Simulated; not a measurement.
# How the lattice of ZrN takes up heat

ZrN, cubic, space group Fm3̄m (No. 225), with a = 4.524 Å. The phonons behind the curve were computed with LDA by density-functional perturbation theory on 4 × 4 × 4 wavevectors (a plane-wave cutoff of 420 eV and 20 × 20 × 20 k-points), at the computed lattice constants.

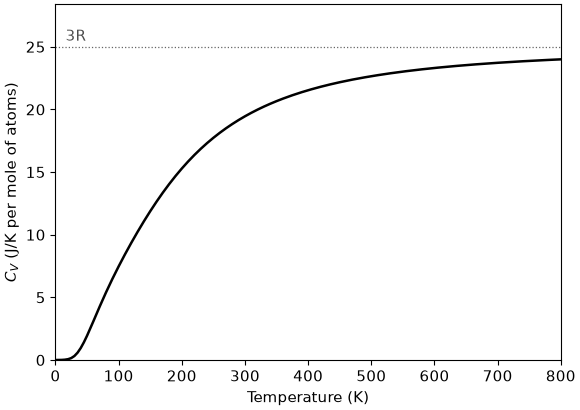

At 300 K the heat capacity is 19.5 J/K per mole of atoms, 78 % of the classical 3R = 24.9. Half of 3R is reached at 158 K and 90 % at 477 K. The highest phonon frequency is 539 cm⁻¹, which corresponds to 776 K: far below that temperature the stiffest modes are hardly excited. All of this is harmonic, at constant volume.

Run time: 13 min on 4 threads of Intel Xeon at 2.70GHz, shared host (DFPT phonons, LDA, ZrN, 2 atoms, k-mesh 20×20×20, cutoff 420 eV, q-mesh 4×4×4).
